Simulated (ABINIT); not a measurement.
# Infrared spectrum of KBr from first principles

KBr, cubic, space group Fm3̄m (No. 225); a = 6.370 Å. The modes were computed with LDA in ABINIT (a plane-wave cutoff of 871 eV and 4 × 4 × 4 k-points), at the computed lattice constants. Each line is drawn with a width of 4 cm⁻¹, chosen for the plot; the lines are those of transverse modes, and the longitudinal ones of polar modes lie higher.

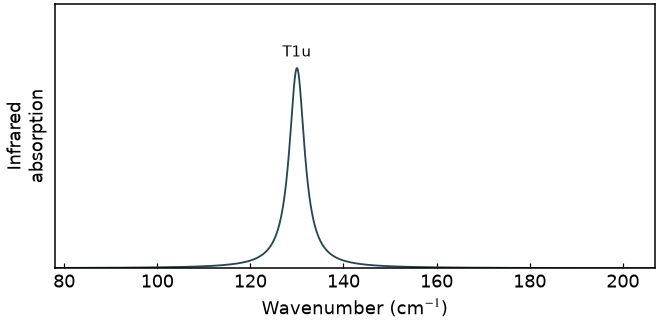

With two atoms in the primitive cell there are 3 optical modes. The two transverse ones lie at 130.0 cm⁻¹; the longitudinal one is lifted by its electric field. The vibrations raise the dielectric constant from 2.76 (electrons alone) to 4.84. By the Lyddane–Sachs–Teller relation the longitudinal partner of the single infrared mode then lies at 172 cm⁻¹.

Wall times in the study that this comes from, which may hold more runs than are used here (ABINIT, LDA, KBr, 2 atoms, k-mesh 4×4×4, cutoff 32 Ha), on shared hosts:

| run | hardware | wall time |
| --- | --- | --- |
| single point | 2 MPI ranks of Intel Xeon at 2.70GHz | 19 s |
| zone-centre linear response | 2 MPI ranks of Intel Xeon at 2.70GHz | 6.7 min |
| zone-centre analysis | 1 thread of Intel Xeon at 2.70GHz | 0.81 s |

Each time is that of one step. Some steps read the files of earlier runs, which need not all be listed here.
